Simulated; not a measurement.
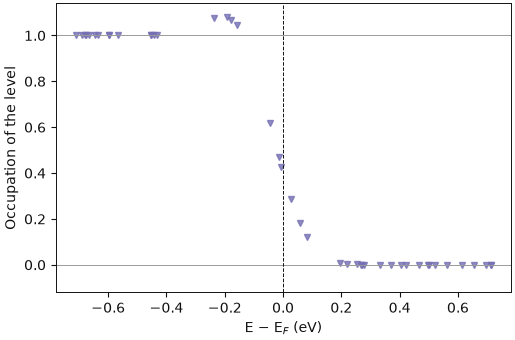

Occupations of the one-electron levels of the k mesh against their energy, from a run on CuAu, space group P4/mmm (No. 123), 2 atoms in the cell, with the program.

Question: Which smearing scheme was used (Fermi-Dirac, Gaussian, Methfessel-Paxton or cold), and about what width?

Answer: cold (Marzari-Vanderbilt) smearing with a width of 0.15 eV. The occupations overshoot 1 below the Fermi level (up to 1.08) but never turn negative, and they are not symmetric about it.

The run behind this (2 atoms in its input) needed 3.2 s of wall time on one thread of Arm Neoverse V1. The host was shared with other jobs. The program was a development build.
